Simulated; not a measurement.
# Na interstitial in ZnO: how the atoms around it move

A Na interstitial in ZnO, a crystal with space group P6₃mc: neutral, in a supercell of 73 atoms whose total spin moment was set to 1 μB. The atoms were relaxed with r²SCAN.

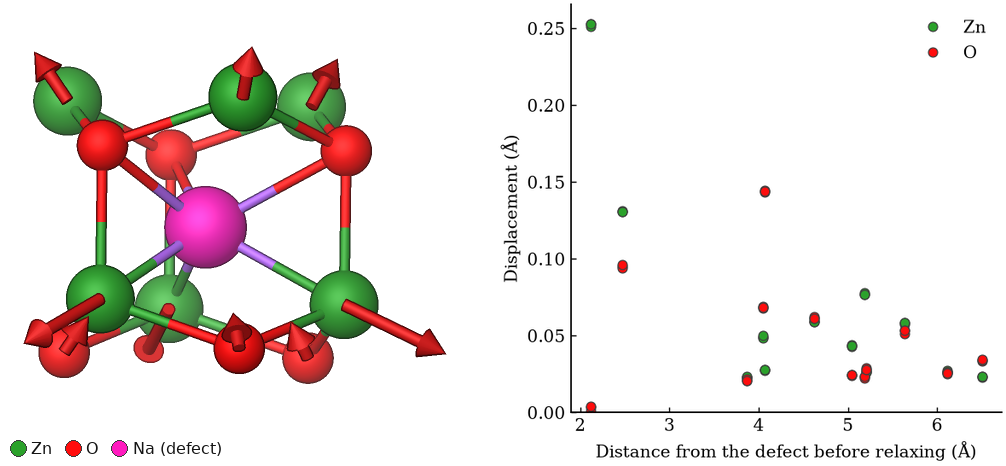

Left: the surroundings of the defect before relaxing, with arrows 6 times as long as the displacements. Right: how far each other atom moves.

The nearest neighbours of the Na atom are three O and three Zn. Their distance from it grows from 2.11 to 2.24 Å on average. They don't all do so alike: afterwards they lie between 2.14 and 2.34 Å away. Three O from farther out come as near as that, 2.34 Å away. The largest displacement of another atom is 0.25 Å; beyond 4.9 Å, half the shortest distance between a defect and its periodic image, no atom moves by more than 0.08 Å.

Measured cost: 4.3 min on 8 threads of Arm Neoverse V2, shared host (relaxation of atoms, r2SCAN, spin-polarised, NaZn36O36, 73 atoms, k-mesh 1×1×1, cutoff 500 eV).
